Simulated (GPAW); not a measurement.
**A GW chain in GPAW: GaP (R-3m)**

Aim: the G0W0 gap of GaP (R-3m) on LDA, step by step.

Calculated with GPAW 26.7.0; LDA and many-body steps on it, plane waves.

## Step 1: Set-up

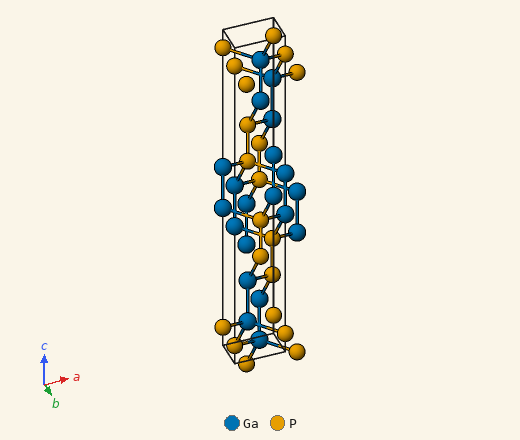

The cell as given, from a free direction (gallium blue, phosphorus orange). 1×2×1 cells are drawn. This picture shows the conventional cell, with its axes. Bonds to atoms that aren't drawn are left out. Some periodic images of atoms are drawn too.

Structure file:

```
Ga P
1.0
     1.94302    1.12180    6.43081
    -1.94302    1.12180    6.43081
     0.00000   -2.24360    6.43081
Ga P
2 2
Direct
  0.43537 0.43537 0.43537
  0.56463 0.56463 0.56463
  0.05739 0.05739 0.05739
  0.94261 0.94261 0.94261
```

The cell and positions are those that the Materials Project relaxed with its own functionals (PBE, PBE+U or r2SCAN), kept fixed. This is not the form that GaP usually takes at ambient conditions.

## Step 2: Ground state

This step: GPAW 26.7.0; DFT, LDA, plane waves, PAW.

The ground-state density comes first.

Contents of run.py:

```python
import json
import numpy as np
from gpaw.mpi import world
from ase import Atoms
from gpaw import GPAW, PW, FermiDirac

atoms = Atoms(['Ga', 'Ga', 'P', 'P'],
    cell=[[1.9430151755, 1.1218003346, 6.4308101003],
      [-1.9430151755, 1.1218003346, 6.4308101003],
      [0.0000000000, -2.2436006692, 6.4308101003]],
    scaled_positions=[[0.4353720000, 0.4353720000, 0.4353720000],
      [0.5646280000, 0.5646280000, 0.5646280000],
      [0.0573890000, 0.0573890000, 0.0573890000],
      [0.9426110000, 0.9426110000, 0.9426110000]],
    pbc=(True, True, True))
calc = GPAW(mode=PW(450),
    xc='LDA',
    kpts={'size': (8, 8, 8), 'gamma': True},
    occupations=FermiDirac(0.001),
    nbands=-8,
    convergence={'density': 1e-6, 'bands': -3},
    maxiter=100,
    txt='gs.txt')
atoms.calc = calc
res = {'energy': atoms.get_potential_energy()}
kpts = calc.get_ibz_k_points()
res['kpts'] = kpts
res['eigenvalues'] = [calc.get_eigenvalues(kpt=k) for k in range(len(kpts))]
res['n_electrons'] = calc.get_number_of_electrons()
calc.write('gs.gpw')

if world.rank == 0:
    with open('result.json', 'w') as f:
        json.dump(res, f, default=lambda x: x.tolist())
```

The run is started by

```
$ mpirun -n 4 gpaw python run.py
```

Numbers of over 12 decimals in the logs are rounded to 6 here.

The program printed:

```text
__  _  _
 | _ |_)|_||  |
 |__||  | ||/\| - 26.7.0

Input parameters:
  mode=PW(ecut=450.000000),
  convergence={'density': 1e-06, 'bands': -3},
  kpts=MonkhorstPack(size=(8, 8, 8), gamma=True),
  maxiter=100,
  nbands=-8,
  occupations=Occupations(name='fermi-dirac', width=0.001, fixmagmom=False),
  xc=XC(name='LDA')
  [... matrices ...]
Diagonalizing LCAO Hamiltonian
Converting LCAO to pw mode

       P

       Ga

       Ga

       P

Atoms  # Å, Bohr magnetons
|   | symbol |         x |         y |         z |    initial magnetic moments |
| 0 |     Ga |  0.000000 |  0.000000 |  8.399384 | ( 0.0000,  0.0000,  0.0000) |
| 1 |     Ga | -0.000000 |  0.000000 | 10.893046 | ( 0.0000,  0.0000,  0.0000) |
| 2 |      P |  0.000000 | -0.000000 |  1.107173 | ( 0.0000,  0.0000,  0.0000) |
| 3 |      P |  0.000000 |  0.000000 | 18.185257 | ( 0.0000,  0.0000,  0.0000) |

Unit cell  # Å
| periodic |         x |         y |        z |  lengths |    angles |
|      yes |  1.943015 |  1.121800 | 6.430810 | 6.810952 | 33.150942 |
|      yes | -1.943015 |  1.121800 | 6.430810 | 6.810952 | 33.150942 |
|      yes |  0.000000 | -2.243601 | 6.430810 | 6.810952 | 33.150942 |

Number of symmetries: 12
Symmetry operations  # r_c * U_cc + t_c -> r_c
|    | kind |            matrix            |
|  0 |  E   |  1, 0, 0,  0, 1, 0,  0, 0, 1 |
|  1 |  σ   |  1, 0, 0,  0, 0, 1,  0, 1, 0 |
|  2 |  σ   |  0, 1, 0,  1, 0, 0,  0, 0, 1 |
|  3 |  C3  |  0, 1, 0,  0, 0, 1,  1, 0, 0 |
|  4 |  C3  |  0, 0, 1,  1, 0, 0,  0, 1, 0 |
|  5 |  σ   |  0, 0, 1,  0, 1, 0,  1, 0, 0 |
|  6 |  C2  |  0, 0,-1,  0,-1, 0, -1, 0, 0 |
|  7 |  S6  |  0, 0,-1, -1, 0, 0,  0,-1, 0 |
|  8 |  S6  |  0,-1, 0,  0, 0,-1, -1, 0, 0 |
|  9 |  C2  |  0,-1, 0, -1, 0, 0,  0, 0,-1 |
| 10 |  C2  | -1, 0, 0,  0, 0,-1,  0,-1, 0 |
| 11 |  i   | -1, 0, 0,  0,-1, 0,  0, 0,-1 |

BZ-sampling:
  Number of BZ points: 512
  Number of IBZ points: 65

  Monkhorst-Pack size: [8, 8, 8]
  Monkhorst-Pack shift: [0.0625, 0.0625, 0.0625]

K-points  # in reciprocal-cell coordinates
|     |                                coordinates |     weight |
|   0 | (  0.00000000,   0.00000000,   0.00000000) | 0.00195312 |
|   1 | (  0.12500000,   0.00000000,  -0.12500000) | 0.01171875 |
|   2 | (  0.12500000,   0.00000000,   0.00000000) | 0.01171875 |
|   3 | (  0.12500000,   0.12500000,  -0.12500000) | 0.01171875 |
|   4 | (  0.12500000,   0.12500000,   0.00000000) | 0.01171875 |
|   5 | (  0.12500000,   0.12500000,   0.12500000) | 0.00390625 |
|   6 | (  0.25000000,  -0.12500000,  -0.12500000) | 0.01171875 |
|   7 | (  0.25000000,   0.00000000,  -0.25000000) | 0.01171875 |
|   8 | (  0.25000000,   0.00000000,  -0.12500000) | 0.02343750 |
|   9 | (  0.25000000,   0.00000000,   0.00000000) | 0.01171875 |
| ... |                                            |            |
|  64 | (  0.50000000,   0.50000000,   0.50000000) | 0.00195312 |

Plane wave coefficients: 1846
Cutoff: 450.000000 eV

Spin-components: 1 (collinear spins)
Bands:           16
Projectors:      20
Spin-degeneracy: 2
Datatype:        complex128

  Storage: CPU
  Wave functions: 30_434_560 bytes (7_608_640 per core)
  Projectors: 43_749_680 bytes (10_937_420 per core)
  [... matrices ...]
Parallelization:
  kpt:    4
  domain: 1
  band:   1

Density:
  Valence electrons: 16.0
  Components: 1
  Grid points: [35 35 35]
  Charge: 0.0  # |e|

Potential:
  Grid points: [35 35 35]

species:
  Ga:
    name:    Gallium
    Z:       31.0
    valence: 3
    core:    28
    charge:  0.0  # [|e|]
    compensation charges:
      type: gauss
      rc: 0.37  # [Å]
      lmax: 2
    cutoffs:
      filter: 2.06  # [Å]
      core: 4.17  # [Å]
    projectors
    | kind |    occ | energy [eV] | rcut [Å] |
    |   4s |  2.000 |      -9.167 |    1.164 |
    |   4p |  1.000 |      -2.734 |    1.164 |
    |    s |        |      18.045 |    1.164 |
    |    p |        |      24.478 |    1.164 |
    |    d |        |       0.000 |    1.164 |

    Using partial waves for Ga as LCAO basis

  P:
    name:    Phosphorus
    Z:       15.0
    valence: 5
    core:    10
    charge:  0.0  # [|e|]
    compensation charges:
      type: gauss
      rc: 0.30  # [Å]
      lmax: 2
    cutoffs:
      filter: 1.69  # [Å]
      core: 1.81  # [Å]
    projectors
    | kind |    occ | energy [eV] | rcut [Å] |
    |   3s |  2.000 |     -14.015 |    0.953 |
    |   3p |  3.000 |      -5.596 |    0.953 |
    |    s |        |      13.197 |    0.953 |
    |    p |        |      21.615 |    0.953 |
    |    d |        |       0.000 |    0.953 |

    Using partial waves for P as LCAO basis

Reference energy: -124161.323821  # eV

eigensolver:
  PPCG
  Converge bands: -3
  niter=2

density mixing:
  MSR1-Mixer
  Pratt-step length: 0.05
  Maximum mixing coefficient: 0.75
  Old densities: 10
  SVD Regularization: 0.005
  Good broyden scale: 1.0
  Trust region scale: 1.0
  Backstep threshold: 4.0
  History deletion threshold: 6.0
  Fourier metric: weight=20.0, sigma=0.015

occupation numbers:
  Fermi-Dirac:
    width: 0.0010  # eV

poisson solver:
  ecut: 3600.000000  # eV

xc functional:
  name: None

Initialization done in: 1.355 s

convergence criteria:
- Maximum integral of absolute [dens]ity change: 1e-06 electrons / valence electron
- Maximum [total energy] change in last 3 cyles: 0.0005 eV / valence electron
- Maximum integral of absolute [eigenst]ate change: 4e-08 eV^2 / valence electron
maximum number of iterations: 100

SCF iterations
|iter     |     time |      energy | eigst |  dens |
|iter:   1|  |  -20.451270 | +0.70 |       |
|iter:   2|  |  -20.425681 | -1.05 | -0.88 |
|iter:   3|  |  -20.208652 | -1.75 | -0.91 |
|iter:   4|  |  -20.200748 | -2.65 | -1.50 |
|iter:   5|  |  -20.198881 | -3.09 | -2.08 |
|iter:   6|  |  -20.198713c| -4.23 | -2.42 |
|iter:   7|  |  -20.198747c| -5.75 | -2.83 |
|iter:   8|  |  -20.198747c| -7.34 | -3.99 |
|iter:   9|  |  -20.198747c| -7.77c| -4.55 |
|iter:  10|  |  -20.198747c| -8.59c| -5.27 |
|iter:  11|  |  -20.198747c| -9.10c| -6.14c|

Converged in 11 steps
SCF loop duration: 17.724 s (1.611 s/step)
Energy contributions relative to reference atoms: (reference = -124161.323821)
  [... matrices ...]
Energy contributions:
  Kinetic:          37.639461
  Coulomb:         -33.325949
  Zero:              0.012904
  External:          0.000000
  Xc:              -24.525164
  Entropy:          -0.000000
  Spinorbit:         0.000000
  ----------------------------
  Free energy:     -20.198747
  Extrapolated:    -20.198747

dipole moment: (0.000000, 0.000000, -0.000272)  # |e|*Ang

Fermi level: 5.066
Eigenvalues  # (at kpt = [0.000, 0.000, 0.000])
| band index |      eig [eV] | occ [0-2] |
|          0 |        -8.461 |     2.000 |
|          1 |        -5.818 |     2.000 |
|          2 |        -2.518 |     2.000 |
|          3 |         2.868 |     2.000 |
|          4 |         2.868 |     2.000 |
|          5 |         4.403 |     2.000 |
|          6 |         4.662 |     2.000 |
|          7 |         4.662 |     2.000 |
|          8 |         5.655 |     0.000 |
|          9 |         6.035 |     0.000 |
|         10 |         7.371 |     0.000 |
|         11 |         8.289 |     0.000 |
|         12 |         8.289 |     0.000 |
|         13 |         9.004 |     0.000 |
|         14 |         9.004 |     0.000 |
|         15 |        12.517 |     0.000 |

Gap: 0.724 eV
Transition (v -> c):
  (s=0, k=0, n=7, [0.00, 0.00, 0.00]) -> (s=0, k=60, n=8, [0.50, 0.50, 0.00])
Direct/indirect transitions are different
Direct gap: 0.992 eV
Transition at: (s=0, k=5, n=7, [0.12, 0.12, 0.12])
# Writing to gs.gpw (mode='')
  [... matrices ...]
```

The job ended after 21 s (4 MPI ranks of Arm Neoverse V2, shared host; peak memory 0.84 GiB; 83 s of CPU time).

This step gave:

| Quantity | Value |
| --- | --- |
| total energy | -20.20 eV |
| gap | 0.7240 eV |
| k of the valence top | 0, 0, 0 |
| k of the conduction bottom | 0.5, 0.5, 0 |
| least direct gap | 0.9919 eV |

The gap is indirect, with the least direct gap 0.27 eV higher.

## Step 3: Empty states on the mesh, 4×4×4 mesh, 110 bands

The sums over transitions need many empty states on a uniform mesh; this step solves for them.

Contents of run.py:

```python
import json
import numpy as np
from gpaw.mpi import world
from gpaw import GPAW

calc = GPAW('gs.gpw').fixed_density(kpts={'size': (4, 4, 4), 'gamma': True},
    nbands=128,
    convergence={'bands': 110},
    txt='nscf.txt')
calc.write('full.gpw', mode='all')
res = {}
kpts = calc.get_ibz_k_points()
res['kpts'] = kpts
res['eigenvalues'] = [calc.get_eigenvalues(kpt=k) for k in range(len(kpts))]
res['n_electrons'] = calc.get_number_of_electrons()

if world.rank == 0:
    with open('result.json', 'w') as f:
        json.dump(res, f, default=lambda x: x.tolist())
```

The run is started by

```
$ mpirun -n 4 gpaw python run.py
```

The program printed:

```text
Diagonalizing LCAO Hamiltonian
Converting LCAO to pw mode
convergence criteria:
- Maximum integral of absolute [eigenst]ate change: 4e-08 eV^2 / valence electron
maximum number of iterations: 100

SCF iterations
|iter     |     time |      energy | eigst |  dens |
|iter:   1|  |             | +4.27 |       |
|iter:   2|  |             | +3.07 |       |
|iter:   3|  |             | +1.95 |       |
[...]
|iter:  12|  |             | -6.67 |       |
|iter:  13|  |             | -7.16 |       |
|iter:  14|  |             | -7.60c|       |
SCF steps: 14
  __  _  _
 | _ |_)|_||  |
 |__||  | ||/\| - 26.7.0

Input parameters:
  mode=PW(ecut=450.000000),
  convergence={'bands': 110},
  gpts=array([35, 35, 35]),
  kpts=MonkhorstPack(size=(4, 4, 4), gamma=True),
  maxiter=100,
  nbands=128,
  occupations=Occupations(name='fermi-dirac', width=0.001, fixmagmom=False),
  parallel={},
  xc=XC(name='LDA')
# Writing to full.gpw (mode='all')
  [... matrices ...]

timing:  # [seconds]
  Total: 0.047  # ━━━━━━━━━━━━━━━━━━━━━━━━━━━━━━━━━━━━━━━━━━━━━━━━━━━━━━━━━━━
```

The job ended after 49 s (4 MPI ranks; peak memory 0.91 GiB).

This step gave:

| Quantity | Value |
| --- | --- |
| gap | 0.7240 eV |
| k of the valence top | 0, 0, 0 |
| k of the conduction bottom | 0.5, 0.5, 0 |
| least direct gap | 0.9930 eV |
| k points computed | 13 |
| lowest point of the top converged band, above the valence top | 54.5876 eV |

On this mesh the gap is 0.724 eV.

## Step 4: Screening and self-energy, 4×4×4 mesh, 100 bands, screening to 65 eV

Now the one-shot GW correction: screening in the RPA, then the self-energy of the levels asked for.

This step: G0W0 on LDA, plane waves, PAW.

Contents of run.py:

```python
import json
import numpy as np
from gpaw.mpi import world
from gpaw.response.g0w0 import G0W0

gw = G0W0('full.gpw',
    filename='gw',
    kpts=[0, 10],
    bands=(6, 10),
    ecut=65,
    nbands=100,
    integrate_gamma='WS',
    ppa=True)
gw.calculate()
res = {mode: {k: v for k, v in r.items() if k != 'sigma_eskwn'}
       for mode, r in gw.all_results.items()}

if world.rank == 0:
    with open('result.json', 'w') as f:
        json.dump(res, f, default=lambda x: x.tolist())
```

The run is started by

```
$ mpirun -n 4 gpaw python run.py
```

The program printed:

```text
Using integrator: PointIntegrator
FrequencyGridDescriptor(from 0.000+0.000j to 0.000+27.211j eV, 2 points)
Nonperiodic BCs:  [False False False]
Using integrator: PointIntegrator
FrequencyGridDescriptor(from 0.000+0.000j to 0.000+27.211j eV, 2 points)
Nonperiodic BCs:  [False False False]
  ___  _ _ _
 |   || | | |
 | | || | | |
 |__ ||_____|
 |___|

BZ k-points: Symmetries present (total): 12

  [... matrices ...]
64 k-points: 4 x 4 x 4 Monkhorst-Pack grid + [1/8,1/8,1/8]
13 k-points in the irreducible part of the Brillouin zone
       k-points in crystal coordinates                weights
   0:     0.00000000    0.00000000    0.00000000          1/64
   1:     0.25000000    0.00000000   -0.25000000          6/64
   2:     0.25000000    0.00000000    0.00000000          6/64
   3:     0.25000000    0.25000000   -0.25000000          6/64
   4:     0.25000000    0.25000000    0.00000000          6/64
   5:     0.25000000    0.25000000    0.25000000          2/64
   6:     0.50000000    0.00000000    0.00000000          3/64
   7:     0.50000000    0.25000000   -0.25000000          6/64
   8:     0.50000000    0.25000000    0.00000000         12/64
   9:     0.50000000    0.25000000    0.25000000          6/64
          ...
  12:     0.50000000    0.50000000    0.50000000          1/64

Distributing spins, k-points and bands (1 x 2 x 4) over 4 processes
Number of blocks: 1

Quasi particle states:
k-points (IBZ indices): [0, 10]
Band range: (6, 10)
  [... matrices ...]
Computational parameters:
Plane wave cut-off: 65 eV
Number of bands: 100
Coulomb cutoff: None
Broadening: 0.1 eV

fxc modes: GW
Kernel: RPA
Using Godby-Needs plasmon-pole approximation:
  Fitting energy: i*E0, E0 = 1.000 Hartree
Summing all q:

Calculating screened Coulomb potential
No Coulomb truncation
FrequencyGridDescriptor(from 0.000+0.000j to 0.000+27.211j eV, 2 points)
Removing empty qpoint cache files...

Calculating chi0 body with:
    Ground state adapter containing:
    Number of spins: 1
    Number of kpoints: 64
    Number of irreducible kpoints: 13
    Number of completely occupied states: 8
    Number of partially occupied states: 8
    Occupied states memory: 5.233765 M / cpu

    Linear response parametrization:
    q_c: [0.0, 0.0, 0.0]
    Number of frequency points: 2
    Planewave cutoff: 65.0
    Number of bands: 100
    Number of planewaves: 111
    Broadening (eta): 1e-06
    comm.size: 4
    kncomm.size: 4
    blockcomm.size: 1

    Memory estimate of potentially large arrays:
        chi0_wGG: 0.376007 M / cpu
Integrating chi0 body.

Symmetries of q_c:
    Direct symmetries (Uq -> q): 12
    Indirect symmetries (TUq -> q): 0
In total 12 allowed symmetries.

  [... matrices ...]
13 groups of equivalent kpoints. 79.6875% reduction.

Integral kind: response function
Integrating chi0 head and wings.

Symmetries of q_c:
    Direct symmetries (Uq -> q): 12
    Indirect symmetries (TUq -> q): 0
In total 12 allowed symmetries.

  [... matrices ...]
13 groups of equivalent kpoints. 79.6875% reduction.

Integral kind: response function wings

Calculating chi0 body with:
    Ground state adapter containing:
    Number of spins: 1
    Number of kpoints: 64
    Number of irreducible kpoints: 13
    Number of completely occupied states: 8
    Number of partially occupied states: 8
    Occupied states memory: 5.233765 M / cpu

[... the further q-points ...]

Results:
f:      Occupation numbers
eps:     KS-eigenvalues [eV]
vxc:     KS vxc [eV]
exx:     Exact exchange [eV]
sigma:   Self-energies [eV]
dsigma:  Self-energy derivatives
Z:       Renormalization factors
qp:      QP-energies [eV]

k-point 0 (0): (0.000, 0.000, 0.000)                GW
band       f     eps     vxc     exx   sigma  dsigma       Z      qp
                                                                   GW
   6   1.000   4.662 -14.865 -16.248   1.403  -0.288   0.776   4.678
   7   1.000   4.662 -14.865 -16.248   1.403  -0.288   0.776   4.678
   8   0.000   5.655 -12.632  -8.178  -3.527  -0.264   0.791   6.389
   9   0.000   6.035 -16.210 -11.463  -3.277  -0.278   0.782   7.185

k-point 1 (10): (0.500, 0.500, 0.000)                GW
band       f     eps     vxc     exx   sigma  dsigma       Z      qp
                                                                   GW
   6   1.000   3.456 -14.072 -15.894   1.786  -0.297   0.771   3.428
   7   1.000   4.167 -13.476 -14.540   1.134  -0.280   0.781   4.221
   8   0.000   5.386 -11.806  -7.844  -3.375  -0.266   0.790   5.850
   9   0.000   6.033 -10.825  -6.537  -3.677  -0.258   0.795   6.519
```

It took 89 s on 4 MPI ranks; peak memory 1.5 GiB.

Numbers from this step:

```yaml
g0w0_gap_on_the_points_computed: 1.172 eV
least_direct_g0w0_gap_on_the_computed_points: 1.629 eV
z_at_the_valence_top: 0.7762
z_at_the_conduction_bottom: 0.7897
starting_gap_on_the_mesh: 0.7240 eV
k_of_the_valence_top: 0, 0, 0
k_of_the_conduction_bottom: 0.5, 0.5, 0
```

The gap on the mesh goes from 0.72 eV to 1.17 eV, a correction of +0.45 eV.

Limits: finite bands, cutoff and mesh; no spin-orbit coupling. v1 is the top filled band, c1 the lowest empty one. Levels before and after the correction, in eV, zero at the valence-band top of each column:

|  | conduction bottom | valence top |
| --- | --- | --- |
| Kohn-Sham | 0.72 | 0.00 |
| G0W0 | 1.17 | 0.00 |

|  | level | energy (eV) |
| --- | --- | --- |
| Kohn-Sham | Γ v2-v1 | 0.000 |
| Kohn-Sham | Γ c1 | 0.993 |
| Kohn-Sham | Γ c2 | 1.373 |
| Kohn-Sham | (0.5 0.5 0) v2 | -1.206 |
| Kohn-Sham | (0.5 0.5 0) v1 | -0.495 |
| Kohn-Sham | (0.5 0.5 0) c1 | 0.724 |
| Kohn-Sham | (0.5 0.5 0) c2 | 1.371 |
| G0W0 | Γ v2-v1 | 0.000 |
| G0W0 | Γ c1 | 1.711 |
| G0W0 | Γ c2 | 2.508 |
| G0W0 | (0.5 0.5 0) v2 | -1.250 |
| G0W0 | (0.5 0.5 0) v1 | -0.457 |
| G0W0 | (0.5 0.5 0) c1 | 1.172 |
| G0W0 | (0.5 0.5 0) c2 | 1.841 |

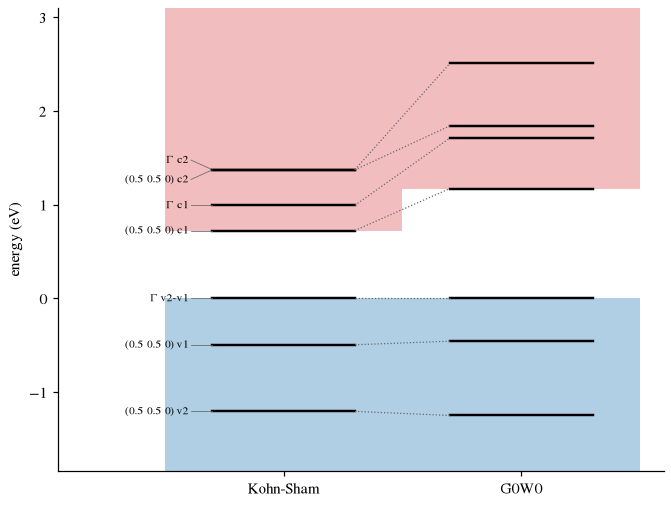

Levels before and after the correction. Shaded: valence and conduction bands.

## Step 5: Where the time went

Times are wall times on 4 MPI ranks of Arm Neoverse V2, shared host, good to a factor of about two.

| step | time | share | memory (GiB) |
| --- | --- | --- | --- |
| ground state | 21 s | 13 % | 0.84 |
| empty states on the mesh | 49 s | 31 % | 0.91 |
| screening and self-energy | 89 s | 56 % | 1.5 |

## Step 6: What came out

```
LDA gap              : 0.72 eV, indirect
G0W0 gap on the mesh : 1.17 eV
GW settings          : 4×4×4 mesh, 100 bands, screening to 65 eV, Godby-Needs plasmon pole
known limits         : not at the basis limit; no spin-orbit coupling
```

**Reading.** G0W0 moves the gap on the mesh from 0.72 eV to 1.17 eV (+0.45 eV), with Z of 0.78 and 0.79 at the edges. Only 2 of the mesh's irreducible points were corrected, so a valley elsewhere could overtake. The dearest step here is «screening and self-energy». Bands and cutoff are finite, so the gap is not at the basis limit. The miss can reach some tenths of an eV and take either sign; the mesh is an error of its own. These stock PAW sets were not made for GW; the filled d or f shell of Ga lies in the frozen core, which bears on start and correction. In the G0W0 run levels were corrected at 2 k points alone, so a gap called «on the mesh» is the least over those, and an edge elsewhere would be missed. The many-body steps are scalar-relativistic: spin-orbit coupling is not in them.

[Paths, hosts, dates, memory and timing lines, banners, echoed tables and standing remarks are left out of the program output.]

[Logs are printed without paths, hosts, clocks, repeated set-up lines and the standing remarks that a program may print on its own settings, such as how far it seeks lower states.]

[Runs of the session that timed out or met a known fault of the program may be left out.]

[Hosts, paths, dates, database ids (printed as entryN), source tags and the programs' standing remarks are cut or masked in the printed files.]
